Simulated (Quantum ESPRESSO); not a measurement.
# Infrared and Raman lines of LiBr

LiBr (space group P6₃mc, No. 186), with a = 4.042 Å and c = 6.480 Å. Zone-centre modes computed with LDA in Quantum ESPRESSO (a plane-wave cutoff of 898 eV and 6 × 6 × 4 k-points), at the computed lattice constants. Each line is drawn with a width of 10 cm⁻¹, chosen for the plot; the lines are those of transverse modes, and the longitudinal ones of polar modes lie higher.

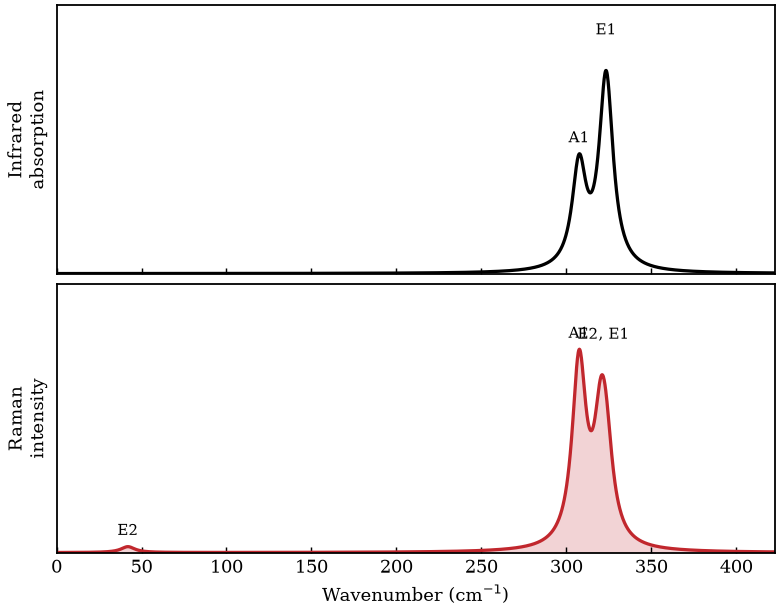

Of the 12 modes at the zone centre three are acoustic. The other 9 lie at six frequencies. The strongest infrared line is the E1 one at 323.4 cm⁻¹. In the Raman spectrum the A1 mode at 307.5 cm⁻¹ is the strongest. The crystal lacks a centre of inversion, which lets modes appear in both spectra: 308 and 323 cm⁻¹. The modes at 116 and 359 cm⁻¹ have next to no strength in either spectrum.

| frequency (cm⁻¹) | modes | infrared (strongest = 100) | Raman (strongest = 100) |
| --- | --- | --- | --- |
| 42.0 | 2 | 0 | 3.2 |
| 116.0 | 1 | 0 | 0 |
| 307.5 | 1 | 53 | 100 |
| 320.3 | 2 | 0 | 55 |
| 323.4 | 2 | 100 | 38 |
| 359.4 | 1 | 0 | 0 |

This is not the usual form of LiBr, which has the space group Fm3̄m.

Measured cost of this study's runs, whether or not they are used above (LDA, LiBr, 4 atoms, k-mesh 6×6×4, cutoff 66 Ry), on shared hosts:

| program | run | hardware | wall time |
| --- | --- | --- | --- |
| Quantum ESPRESSO's pw.x | SCF | 8 MPI ranks of Arm Neoverse V2 | 3.8 s |
| Quantum ESPRESSO's ph.x | phonons by linear response | 8 MPI ranks of Arm Neoverse V2 | 3.6 min |
| Quantum ESPRESSO's dynmat.x | zone-centre modes, IR and Raman | 1 thread of Arm Neoverse V2 | 0.48 s |

Each time is that of one step. Some steps read the files of earlier runs, which need not all be listed here.

[This study's Quantum ESPRESSO runs used a patched development version (8.0dev).]
